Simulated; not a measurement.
**BSiH (singlet): from Hartree-Fock to the top rungs at scale of all distances = 2.447, 6-31G**

How much of the correlation energy of BSiH (singlet) does each wave-function method recover here?

Computed with an electronic-structure code, Gaussian basis. Level: 6-31G, core rule «outside noble gas», up to 6 orbitals frozen.

To be run: UHF; CCSD(T) on RHF; CCSD(T) on UHF; BCCD(T) on RHF; CISD; CCSDT(Q) on RHF; CCSDT(Q) on UHF; CISDTQ; CASSCF and MRCISD+Q, 2 electrons in 2 orbitals; CASSCF and NEVPT2, 2 electrons in 2 orbitals; CASSCF and MRCISD+Q, 8 electrons in 9 orbitals; CASSCF and NEVPT2, 8 electrons in 9 orbitals; Full CI.

21 further runs of the same task are left out: 1 for a mislabelled method, 1 for a known fault of the program, 18 that didn't finish, 1 set aside as unsound or not needed.

## 1. The system

The geometry derives from a PBE0/def2-TZVP stationary point (not a proven minimum). All distances are scaled together.

3 atoms, charge 0, spin multiplicity 1.

Atoms are counted from 1 here; the program's logs count them from 0.

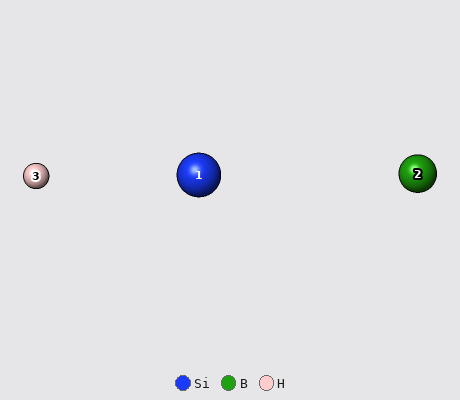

The structure; silicon blue, boron green, hydrogen pink; atoms are numbered from 1 in the order of the file.

In the tables R marks a restricted determinant and U an unrestricted one; 'pair' is the active space of 2 electrons in 2 orbitals; 'valence' is the active space of 8 electrons in 9 orbitals; energies count from the table's Hartree-Fock row.

## 2. UHF

Input file in.yaml:

```yaml
crystal:
  periodic: [false, false, false]
  atoms:
    - {symbol: Si, position_ang: [0.000000, 0.000000, 0.426342]}
    - {symbol: B, position_ang: [0.000000, 0.000000, -4.562005]}
    - {symbol: H, position_ang: [0.000000, 0.000000, 4.135663]}
basis:
  gaussian: {orbitals: 6-31G}
magnetization: {spin_polarized: true, initial_magnetization: 0}
hamiltonian: {xc: hf}
output: {orbitals: {seedname: orbitals}}
```

Command:

```
> dft run in.yaml --threads 1 --pin off --events-out ev --progress --plain --max-ram 2393MiB
```

The log of the run:

```text
Functional definition: HF
  name "HF"
  cite "Fock, Z. Phys. 61, 126 (1930) doi:10.1007/BF01340294"
  parent pbe
  exchange = exact_x
  correlation = 0
299 factors; integrals over basis functions are off by at most 3.7e-4 eV
mean field evaluation 1: about -8530.6453 eV, gradient 9.1e0 eV
mean field evaluation 2: about -8530.6483 eV, gradient 9.1e0 eV
mean field evaluation 4: about -8522.3780 eV, gradient 1.3e1 eV
mean field evaluation 8: about -8531.7632 eV, gradient 7.2e0 eV
mean field evaluation 16: about -8533.4012 eV, gradient 1.8e-5 eV
mean field evaluation 32: about -8539.6821 eV, gradient 2.8e-2 eV
mean field evaluation 64: about -8539.6814 eV, gradient 1.0e-1 eV
mean field evaluation 96: about -8540.2211 eV, gradient 1.8e-4 eV
mean field evaluation 128: about -8540.2172 eV, gradient 1.1e-2 eV
mean field evaluation 160: about -8540.2016 eV, gradient 3.2e-2 eV
mean field evaluation 192: about -8526.3887 eV, gradient 8.6e0 eV
mean field evaluation 224: about -8540.2068 eV, gradient 8.2e-3 eV
mean field evaluation 256: about -8539.6185 eV, gradient 2.9e-1 eV
mean field evaluation 288: about -8539.6132 eV, gradient 3.2e-1 eV
mean field evaluation 320: about -8538.9277 eV, gradient 6.7e0 eV
mean field evaluation 352: about -8539.6124 eV, gradient 1.7e-1 eV
mean field evaluation 384: about -8540.2061 eV, gradient 8.8e-3 eV
mean field evaluation 416: about -8530.6452 eV, gradient 9.1e0 eV
mean field evaluation 448: about -8539.6919 eV, gradient 4.6e0 eV
mean field evaluation 480: about -8540.1960 eV, gradient 1.4e-1 eV
mean field -8540.22109603 eV, -313.8473365093 hartree, gradient 2.3e-6 eV, S^2 2.000432; 15 other end points of the search recorded, 0 dependent functions left out
reference -8540.22109603 eV, -313.8473365093 hartree; 10, 10 occupied and 14, 14 virtual orbitals, 299 factors
Total energy: -8540.22109603 eV, -313.8473365093 hartree
```

Wall time 0.9 s (1 thread of Arm Neoverse V1, shared host).

From the report: ⟨S²⟩ of the determinant 2.000 (pure singlet: 0.00). The determinant is far from a pure spin state, so its energy mixes those of several spin states (harmless only where they are near-degenerate, as at dissociation).

The unrestricted solution breaks the spin symmetry, so the restricted determinant is unstable here.

## 3. CCSD(T) on RHF

Changes to in.yaml since step 2:

```diff
@@ -8,4 +8,3 @@
   gaussian: {orbitals: 6-31G}
-magnetization: {spin_polarized: true, initial_magnetization: 0}
-hamiltonian: {xc: hf}
-output: {orbitals: {seedname: orbitals}}
+magnetization: {spin_polarized: false}
+correlation: {method: ccsd_t, electrons: outside_noble_gas}
```

Same command.

The log of the run (excerpt; [...] marks lines left out):

```text
Functional definition: HF
  name "HF"
  cite "Fock, Z. Phys. 61, 126 (1930) doi:10.1007/BF01340294"
  parent pbe
[...]
299 factors; integrals over basis functions are off by at most 3.7e-4 eV
[...]
mean field -8533.53995591 eV, -313.6018091386 hartree, gradient 2.5e-6 eV, S^2 0.000000; 26 other end points of the search recorded, 0 dependent functions left out; unrestricted orbitals would lower it
[...]
determinant -8533.53995591 eV, -313.6018091386 hartree, with singles and doubles -8539.71479566 eV, -313.8287303138 hartree
determinant -8533.40122780 eV, -313.5967109747 hartree, with singles and doubles -8539.05651556 eV, -313.8045389665 hartree
determinant -8533.26411457 eV, -313.5916721564 hartree, with singles and doubles -8539.07058303 eV, -313.8050559366 hartree
determinant -8533.11348906 eV, -313.5861367708 hartree, with singles and doubles -8538.96499148 eV, -313.8011755186 hartree
[...]
determinant -8533.44353478 eV, -313.5982657274 hartree, with singles and doubles -8539.75983015 eV, -313.8303853008 hartree
determinant -8533.44353478 eV, -313.5982657274 hartree, with singles and doubles -8542.35183059 eV, -313.9256395600 hartree
[...]
unrestricted determinant -8540.22109601 eV, -313.8473365086 hartree, S^2 2.0004
6 core orbitals not correlated: weight in the atoms' cores, before any rotation towards them, 1.000 or more for the frozen orbitals, at most 0.000 for the correlated occupied ones
reference -8533.53995591 eV, -313.6018091386 hartree; 4, 4 occupied and 14, 14 virtual orbitals, 299 factors
second order -4.77034652 eV of doubles, -0.00000000 eV of singles
cycle   1  -3.87931377 eV  change    -1.4e0 eV  update   2.2e-1
[...]
cycle  59  -8.25992289 eV  change    6.9e-6 eV  update   2.2e-6
perturbative correction -2.68636687 eV, -0.0987221617 hartree
WARN: the results are in doubt because among natural orbitals full CI differs from the method by +1.424 eV
Total energy: -8544.48624567 eV, -314.0040778676 hartree
In doubt: among natural orbitals full CI differs from the method by +1.424 eV
```

Run time: 2.6 s. Hardware: 1 thread of Arm Neoverse V1, shared host.

From the report: correlation -10.9463 eV; T1 0.275; largest double amplitude 0.79. Mind the lines of doubt at the end of the log.

## 4. CCSD(T) on UHF

Changes to in.yaml since step 3:

```diff
@@ -8,3 +8,3 @@
   gaussian: {orbitals: 6-31G}
-magnetization: {spin_polarized: false}
+magnetization: {spin_polarized: true, initial_magnetization: 0}
 correlation: {method: ccsd_t, electrons: outside_noble_gas}
```

The command is unchanged.

The log of the run (excerpt; [...] marks lines left out):

```text
Functional definition: HF
  name "HF"
  cite "Fock, Z. Phys. 61, 126 (1930) doi:10.1007/BF01340294"
  parent pbe
[...]
299 factors; integrals over basis functions are off by at most 3.7e-4 eV
[...]
mean field -8540.22109603 eV, -313.8473365093 hartree, gradient 5.9e-10 eV, S^2 2.000432; 45 other end points of the search recorded, 0 dependent functions left out
determinant -8540.22109603 eV, -313.8473365093 hartree, with singles and doubles -8542.00507743 eV, -313.9128966165 hartree
determinant -8540.21024106 eV, -313.8469375967 hartree, with singles and doubles -8541.99867825 eV, -313.9126614509 hartree
determinant -8540.20608167 eV, -313.8467847416 hartree, with singles and doubles -8541.99460551 eV, -313.9125117804 hartree
determinant -8540.20449789 eV, -313.8467265388 hartree, with singles and doubles -8541.99643042 eV, -313.9125788449 hartree
[...]
determinant -8539.64588924 eV, -313.8261980499 hartree, with singles and doubles -8541.87867203 eV, -313.9082513038 hartree
determinant -8539.61302096 eV, -313.8249901626 hartree, with singles and doubles -8541.89482919 eV, -313.9088450685 hartree
determinant -8539.60842865 eV, -313.8248213983 hartree, with singles and doubles -8541.89057181 eV, -313.9086886125 hartree
determinant -8539.60671692 eV, -313.8247584935 hartree, with no singles and doubles
6 core orbitals not correlated: weight in the atoms' cores, before any rotation towards them, 1.000 or more for the frozen orbitals, at most 0.000 for the correlated occupied ones
reference -8540.21024106 eV, -313.8469375967 hartree; 4, 4 occupied and 14, 14 virtual orbitals, 299 factors
second order -1.02660930 eV of doubles, -0.00000000 eV of singles
cycle   1  -1.79993916 eV  change   -5.3e-7 eV  update   9.3e-6
[...]
cycle  13  -1.79992938 eV  change    7.5e-7 eV  update   1.6e-6
perturbative correction -0.01693244 eV, -0.0006222555 hartree
Total energy: -8542.02710288 eV, -313.9137060368 hartree
```

It took 9 s on 1 thread of Arm Neoverse V1, shared host.

From the report: ⟨S²⟩ of the determinant 1.985 (pure singlet: 0.00); correlation -1.8169 eV; T1 0.014; largest double amplitude 0.15. The determinant is far from a pure spin state, so its energy mixes those of several spin states (harmless only where they are near-degenerate, as at dissociation).

## 5. BCCD(T) on RHF

Changes to in.yaml since step 4:

```diff
@@ -8,3 +8,3 @@
   gaussian: {orbitals: 6-31G}
-magnetization: {spin_polarized: true, initial_magnetization: 0}
-correlation: {method: ccsd_t, electrons: outside_noble_gas}
+magnetization: {spin_polarized: false}
+correlation: {method: bccd_t, electrons: outside_noble_gas}
```

The command is unchanged.

The log of the run:

```text
Functional definition: HF
  name "HF"
  cite "Fock, Z. Phys. 61, 126 (1930) doi:10.1007/BF01340294"
  parent pbe
  exchange = exact_x
  correlation = 0
299 factors; integrals over basis functions are off by at most 3.7e-4 eV
mean field evaluation 1: about -8530.6497 eV, gradient 1.3e1 eV
mean field evaluation 2: about -8530.6498 eV, gradient 1.3e1 eV
mean field evaluation 4: about -8522.4536 eV, gradient 1.8e1 eV
mean field evaluation 8: about -8531.7959 eV, gradient 9.6e0 eV
mean field evaluation 16: about -8533.4012 eV, gradient 8.0e-7 eV
mean field evaluation 32: about -8470.4678 eV, gradient 6.3e1 eV
mean field evaluation 64: about -8533.4012 eV, gradient 2.1e-6 eV
mean field evaluation 96: about -8533.1861 eV, gradient 1.6e0 eV
mean field evaluation 128: about -8533.3002 eV, gradient 3.3e-1 eV
mean field evaluation 160: about -8532.7304 eV, gradient 6.2e-1 eV
mean field evaluation 192: about -8533.4782 eV, gradient 5.0e-1 eV
mean field evaluation 224: about -8533.1824 eV, gradient 5.6e0 eV
mean field evaluation 256: about -8527.0139 eV, gradient 3.0e1 eV
mean field evaluation 288: about -8533.5395 eV, gradient 6.3e-2 eV
mean field evaluation 320: about -8533.4677 eV, gradient 4.0e-1 eV
mean field evaluation 352: about -8533.1243 eV, gradient 3.2e0 eV
mean field evaluation 384: about -8533.4290 eV, gradient 8.3e-1 eV
mean field evaluation 416: about -8533.3987 eV, gradient 6.0e-2 eV
mean field evaluation 448: about -8528.4300 eV, gradient 4.5e0 eV
mean field evaluation 480: about -8532.5058 eV, gradient 3.2e0 eV
mean field evaluation 512: about -8533.4030 eV, gradient 5.5e-2 eV
mean field evaluation 544: about -8523.7476 eV, gradient 2.0e-2 eV
mean field evaluation 576: about -8526.8149 eV, gradient 2.4e-1 eV
mean field evaluation 608: about -8533.1135 eV, gradient 1.5e-3 eV
mean field evaluation 640: about -8526.6417 eV, gradient 1.7e-1 eV
mean field evaluation 672: about -8523.6591 eV, gradient 8.2e0 eV
mean field evaluation 704: about -8524.8929 eV, gradient 8.7e-4 eV
mean field evaluation 736: about -8533.1135 eV, gradient 1.2e-3 eV
mean field evaluation 768: about -8525.3648 eV, gradient 1.9e-4 eV
mean field -8533.53995591 eV, -313.6018091386 hartree, gradient 2.5e-6 eV, S^2 0.000000; 26 other end points of the search recorded, 0 dependent functions left out; unrestricted orbitals would lower it
[... 19 lines left out ...]
determinant -8533.53995591 eV, -313.6018091386 hartree, with singles and doubles -8539.71479566 eV, -313.8287303138 hartree
determinant -8533.40122780 eV, -313.5967109747 hartree, with singles and doubles -8539.05651556 eV, -313.8045389665 hartree
determinant -8533.26411457 eV, -313.5916721564 hartree, with singles and doubles -8539.07058303 eV, -313.8050559366 hartree
determinant -8533.11348906 eV, -313.5861367708 hartree, with singles and doubles -8538.96499148 eV, -313.8011755186 hartree
determinant -8532.72623514 eV, -313.5719054517 hartree, with singles and doubles -8539.00730406 eV, -313.8027304773 hartree
determinant -8530.64879948 eV, -313.4955610995 hartree, with no singles and doubles
determinant -8533.53995591 eV, -313.6018091386 hartree, with singles and doubles -8541.79988254 eV, -313.9053558436 hartree
determinant -8533.40122780 eV, -313.5967109747 hartree, with singles and doubles -8540.76679435 eV, -313.8673905527 hartree
determinant -8533.44353478 eV, -313.5982657274 hartree, with singles and doubles -8539.75983015 eV, -313.8303853008 hartree
determinant -8533.44353478 eV, -313.5982657274 hartree, with singles and doubles -8542.35183059 eV, -313.9256395600 hartree
[... 1 line left out ...]
unrestricted determinant -8540.22109601 eV, -313.8473365086 hartree, S^2 2.0004
6 core orbitals not correlated: weight in the atoms' cores, before any rotation towards them, 1.000 or more for the frozen orbitals, at most 0.000 for the correlated occupied ones
[... 1 line left out ...]
second order -4.77034652 eV of doubles, -0.00000000 eV of singles
[... 299 lines left out ...]
the amplitudes didn't converge, or were refused; trying again from the screening CCSD amplitudes
[... 299 lines left out ...]
Error: not converged in 300 cycles: update norm 1.425e-3, energy change -3.107e-2 eV, smallest ratio of the change in the update to the step in singles and doubles: 1.9e-5
```

Wall time 3.6 s (1 thread of Arm Neoverse V1, shared host).

The run did not converge; it gives no energy for the table.

## 6. CISD

Changes to in.yaml since step 5:

```diff
@@ -8,3 +8,2 @@
   gaussian: {orbitals: 6-31G}
-magnetization: {spin_polarized: false}
-correlation: {method: bccd_t, electrons: outside_noble_gas}
+correlation: {active_space: {ras: {orbitals: [4, 0, 14], electrons: 8, max_holes: 2, max_particles: 2}, fixed_orbitals: true}}
```

The command is unchanged.

The log of the run (excerpt; [...] marks lines left out):

```text
Functional definition: HF
  name "HF"
  cite "Fock, Z. Phys. 61, 126 (1930) doi:10.1007/BF01340294"
  parent pbe
[...]
299 factors; integrals over basis functions are off by at most 3.7e-4 eV
[...]
mean field -8533.53995591 eV, -313.6018091386 hartree, gradient 2.5e-6 eV, S^2 0.000000; 25 other end points of the search recorded, 0 dependent functions left out
reference -8533.53995591 eV, -313.6018091386 hartree; 10, 10 occupied and 14, 14 virtual orbitals, 299 factors
state -8539.04423643 eV, -313.8040877168 hartree
Total energy: -8539.04423643 eV, -313.8040877168 hartree
```

Run time: 0.87 s. Hardware: 1 thread of Arm Neoverse V1, shared host.

From the report: 2,549 determinants.

## 7. CCSDT(Q) on RHF

Changes to in.yaml since step 6:

```diff
@@ -8,2 +8,3 @@
   gaussian: {orbitals: 6-31G}
-correlation: {active_space: {ras: {orbitals: [4, 0, 14], electrons: 8, max_holes: 2, max_particles: 2}, fixed_orbitals: true}}
+magnetization: {spin_polarized: false}
+correlation: {method: ccsdt_q, electrons: outside_noble_gas}
```

Same command.

The log of the run (excerpt; [...] marks lines left out):

```text
Functional definition: HF
  name "HF"
  cite "Fock, Z. Phys. 61, 126 (1930) doi:10.1007/BF01340294"
  parent pbe
[...]
477 factors; integrals over basis functions are off by at most 6.2e-8 eV
[...]
mean field -8533.53997959 eV, -313.6018100088 hartree, gradient 2.3e-6 eV, S^2 0.000000; 26 other end points of the search recorded, 0 dependent functions left out; unrestricted orbitals would lower it
[...]
determinant -8533.53997959 eV, -313.6018100088 hartree, with singles and doubles -8539.71466383 eV, -313.8287254692 hartree
determinant -8533.40127950 eV, -313.5967128744 hartree, with singles and doubles -8539.05654467 eV, -313.8045400361 hartree
determinant -8533.40127950 eV, -313.5967128744 hartree, with singles and doubles -8539.05654521 eV, -313.8045400562 hartree
determinant -8533.26415908 eV, -313.5916737919 hartree, with singles and doubles -8539.07064645 eV, -313.8050582671 hartree
[...]
determinant -8533.44357004 eV, -313.5982670233 hartree, with singles and doubles -8539.75983648 eV, -313.8303855336 hartree
determinant -8533.44357004 eV, -313.5982670233 hartree, with singles and doubles -8542.35177241 eV, -313.9256374223 hartree
[...]
unrestricted determinant -8540.22110869 eV, -313.8473369745 hartree, S^2 2.0004
6 core orbitals not correlated: weight in the atoms' cores, before any rotation towards them, 1.000 or more for the frozen orbitals, at most 0.000 for the correlated occupied ones
reference -8533.53997959 eV, -313.6018100088 hartree; 4, 4 occupied and 14, 14 virtual orbitals, 477 factors
second order -4.77044143 eV of doubles, -0.00000000 eV of singles
cycle   1  -3.87918707 eV  change    -1.4e0 eV  update   2.3e-1
[...]
cycle 170  -8.90778304 eV  change   -4.2e-8 eV  update   2.3e-7
perturbative correction -0.84951815 eV, -0.0312192163 hartree
WARN: the results are in doubt because among natural orbitals full CI differs from the method by +1.435 eV
Total energy: -8543.29728078 eV, -313.9603842138 hartree
In doubt: among natural orbitals full CI differs from the method by +1.435 eV
```

It took 5.5 s on 1 thread of Arm Neoverse V1, shared host.

From the report: correlation -9.7573 eV; T1 0.296; largest double amplitude 0.96. The program marks this result as in doubt; its last lines say why.

## 8. CCSDT(Q) on UHF

Changes to in.yaml since step 7:

```diff
@@ -8,3 +8,3 @@
   gaussian: {orbitals: 6-31G}
-magnetization: {spin_polarized: false}
+magnetization: {spin_polarized: true, initial_magnetization: 0}
 correlation: {method: ccsdt_q, electrons: outside_noble_gas}
```

The command is unchanged.

The log of the run (excerpt; [...] marks lines left out):

```text
Functional definition: HF
  name "HF"
  cite "Fock, Z. Phys. 61, 126 (1930) doi:10.1007/BF01340294"
  parent pbe
[...]
477 factors; integrals over basis functions are off by at most 6.2e-8 eV
[...]
mean field -8540.22110869 eV, -313.8473369746 hartree, gradient 2.9e-10 eV, S^2 2.000432; 45 other end points of the search recorded, 0 dependent functions left out
determinant -8540.22110869 eV, -313.8473369746 hartree, with singles and doubles -8542.00508137 eV, -313.9128967614 hartree
determinant -8540.21025549 eV, -313.8469381269 hartree, with singles and doubles -8541.99868995 eV, -313.9126618811 hartree
determinant -8540.20609610 eV, -313.8467852722 hartree, with singles and doubles -8541.99461672 eV, -313.9125121924 hartree
determinant -8540.20451441 eV, -313.8467271459 hartree, with singles and doubles -8541.99643946 eV, -313.9125791770 hartree
[...]
determinant -8539.64593706 eV, -313.8261998070 hartree, with singles and doubles -8541.87870704 eV, -313.9082525905 hartree
determinant -8539.61304721 eV, -313.8249911274 hartree, with singles and doubles -8541.89482254 eV, -313.9088448242 hartree
determinant -8539.60845639 eV, -313.8248224179 hartree, with singles and doubles -8541.89059651 eV, -313.9086895203 hartree
determinant -8539.60675010 eV, -313.8247597128 hartree, with no singles and doubles
6 core orbitals not correlated: weight in the atoms' cores, before any rotation towards them, 1.000 or more for the frozen orbitals, at most 0.000 for the correlated occupied ones
reference -8540.21025549 eV, -313.8469381269 hartree; 4, 4 occupied and 14, 14 virtual orbitals, 477 factors
second order -1.02663231 eV of doubles, -0.00000000 eV of singles
cycle   1  -1.44532639 eV  change   -4.2e-1 eV  update   7.4e-2
[...]
cycle 115  -1.83965046 eV  change    4.7e-8 eV  update   6.1e-7
perturbative correction -0.00132605 eV, -0.0000487314 hartree
Total energy: -8542.05123200 eV, -313.9145927656 hartree
```

Run time: 21 s. Hardware: 1 thread of Arm Neoverse V1, shared host.

From the report: ⟨S²⟩ of the determinant 1.985 (pure singlet: 0.00); correlation -1.8410 eV; T1 0.029; largest double amplitude 0.36. The determinant is far from a pure spin state, so its energy mixes those of several spin states (harmless only where they are near-degenerate, as at dissociation).

## 9. CISDTQ

Changes to in.yaml since step 8:

```diff
@@ -8,3 +8,2 @@
   gaussian: {orbitals: 6-31G}
-magnetization: {spin_polarized: true, initial_magnetization: 0}
-correlation: {method: ccsdt_q, electrons: outside_noble_gas}
+correlation: {active_space: {ras: {orbitals: [4, 0, 14], electrons: 8, max_holes: 4, max_particles: 4}, fixed_orbitals: true}}
```

Launched as before.

The log of the run (excerpt; [...] marks lines left out):

```text
Functional definition: HF
  name "HF"
  cite "Fock, Z. Phys. 61, 126 (1930) doi:10.1007/BF01340294"
  parent pbe
[...]
299 factors; integrals over basis functions are off by at most 3.7e-4 eV
[...]
mean field -8533.53995591 eV, -313.6018091386 hartree, gradient 2.5e-6 eV, S^2 0.000000; 25 other end points of the search recorded, 0 dependent functions left out
reference -8533.53995591 eV, -313.6018091386 hartree; 10, 10 occupied and 14, 14 virtual orbitals, 299 factors
state -8541.63568127 eV, -313.8993215581 hartree
Total energy: -8541.63568127 eV, -313.8993215581 hartree
```

Run time: 6 s. Hardware: 1 thread of Arm Neoverse V1, shared host.

From the report: 269,499 determinants.

(Continued in part 2 of 2.)
